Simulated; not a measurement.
# Reflectivity of BaS

BaS in the cubic space group Fm3̄m; a = 6.388 Å. The program computed the response with PBE, from independent transitions between the bands, on a mesh of 6 × 6 × 6 k-points, with Gaussian lines of 0.47 eV full width. The curve follows from the dielectric function.

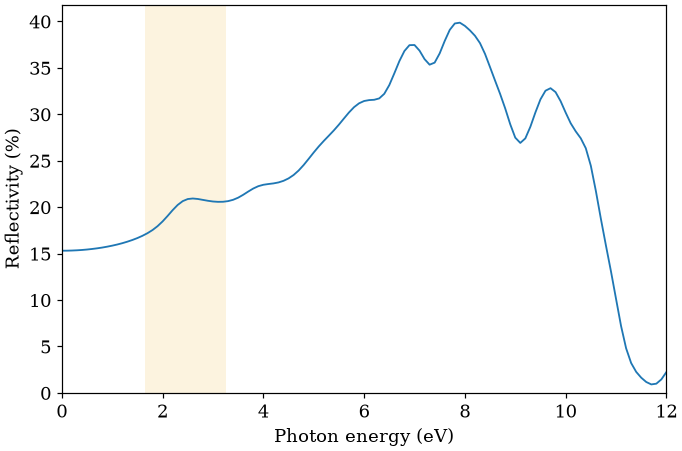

At normal incidence a surface in air reflects 18.5 % of light of 2.0 eV. Visible light is shaded.

Weak waves in the curves can still stem from the k-mesh. Excitons are missing, so measured absorption is stronger near its onset. Local fields are left out too. PBE as a rule gives too small a gap, so direct absorption probably starts at a higher energy in the real crystal.

Run time: 1.4 s on 16 threads of Arm Neoverse V2, shared host (SCF and optical response, PBE, BaS, 2 atoms, k-mesh 6×6×6, cutoff 420 eV, dense mesh 6×6×6).
